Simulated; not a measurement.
**A Fermi-surface study of MoPd in space group P-6m2**

Input file:

```yaml
crystal:
  lattice:
    - [2.79389608, 0.0, 0.0]
    - [-1.39694804, 2.41958498, 0.0]
    - [0.0, 0.0, 4.566371]
  atoms:
    - { symbol: Mo, position: [0.66666667, 0.33333333, 0.5] }
    - { symbol: Pd, position: [0.33333333, 0.66666667, 0.0] }
basis:
  ecutwfc: 420
kpoints:
  mp_grid: { grid: [18, 18, 10] }
hamiltonian:
  xc: lda
scf:
  occupations: { method: gaussian, width: 0.05 }
output:
  forces: true
  eigenvalues: true
  eigenstates:
    nscf_kmesh: { grid: [30, 30, 16] }
    top_band: c6
    de_dk: true
    localisation: true
  stress: true
checkpoint:
  write: ck
  compress: false
  write_wavefunctions: false
  write_every: 100000
```

Command:

```sh
dft run input.yaml --threads 1 --pin off --max-ram 3072MiB --backend cpu --events-out ev --progress --plain --runs-dir out
```

Computed with an electronic-structure code, DFT LDA, scalar-relativistic, plane waves, PAW; levels and slopes on a dense k mesh at the converged density. No spin polarisation. k mesh for the levels: 30×30×16. Unrelaxed database geometry (residual pressure −15 GPa). Sheets, masses and frequencies are those of this strained cell. The cell comes from a database of computed structures, not from a measurement.

Part 1: The sheets

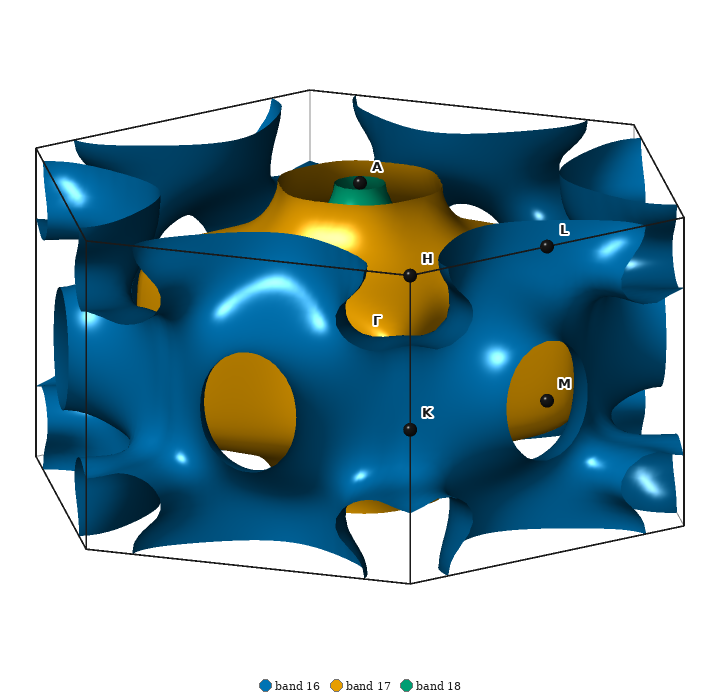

Fermi surface of this crystal. Each colour is one band. The brighter face of a sheet looks towards empty states.

**Summarise the topology of this Fermi surface.**

Three bands cross the Fermi level; this is a three-dimensional metal.

Band 16: an open network that joins neighbouring zones in all directions (the band is filled at Γ, A, H and M and empty at K and L).
Band 17: one open electron tube parallel to Γ–A.
Band 18: one hole pocket centred at Γ (0.68 % of the zone) and one open electron tube parallel to Γ–A.
The shape of the surface of band 18 changes its kind within 0.05 eV of this level, so small parts may appear, vanish, join or separate.

Part 2: Cuts and bands

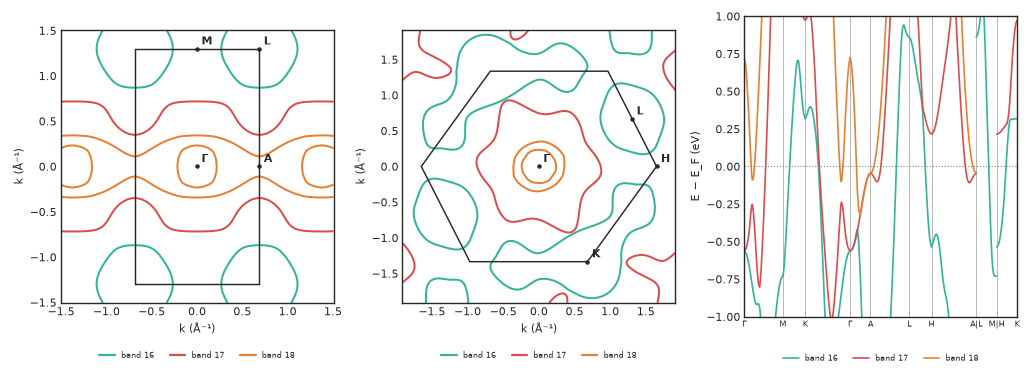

This crystal: cuts through the Fermi surface in the plane through Γ, A and M and the plane through Γ, H and L, and the bands that cross the Fermi level.

**For each band, read its level at the labelled points (eV from the Fermi level).**

| band | Γ | A | K | H | M | L |
| --- | --- | --- | --- | --- | --- | --- |
| band 16 | −0.56 | below | +0.32 | −0.54 | −0.73 | +0.86 |
| band 17 | −0.56 | −0.04 | +0.97 | +0.22 | above | above |
| band 18 | +0.72 | −0.04 | above | above | above | above |

Negative values are filled states; "above" and "below" lie outside the plotted window.

Part 3: Speeds

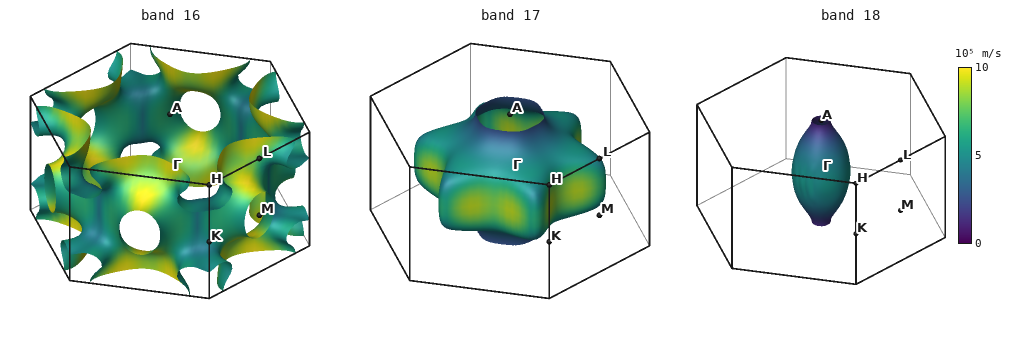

Fermi surface of this crystal, coloured by the Fermi speed.

**Give the range and mean of the Fermi speed for each band.**

Band 16: 4.5 to 9.7 × 10⁵ m/s over most of the sheet, 6.5 × 10⁵ m/s on average over states. Band 17: 3.0 to 8.8 × 10⁵ m/s over most of the sheet, 5.3 × 10⁵ m/s on average over states. Band 18: 1.7 to 6.7 × 10⁵ m/s over most of the sheet, 3.9 × 10⁵ m/s on average over states.

Part 4: Weight on the atoms

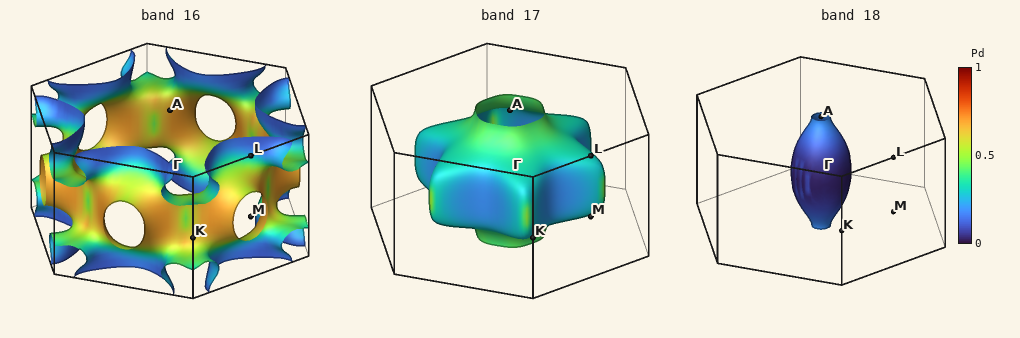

Fermi surface of this crystal, coloured by the weight of the states on Pd (Voronoi cells).

**How much Pd character do the sheets have, and what else?**

Band 16: Mo (55 %) and Pd (45 %). Band 17: Mo (67 %) and Pd (33 %). Band 18: Mo (86 %) and Pd (14 %).

Spin-orbit coupling is left out; with Mo and Pd it can split, shift or remove sheets. Necks and pockets thinner than about two mesh steps aren't resolved, so separate pockets may in truth be joined.

Cost: 99 s on 1 thread of Arm Neoverse N1, with other jobs on the host, peak memory 0.5 GiB.
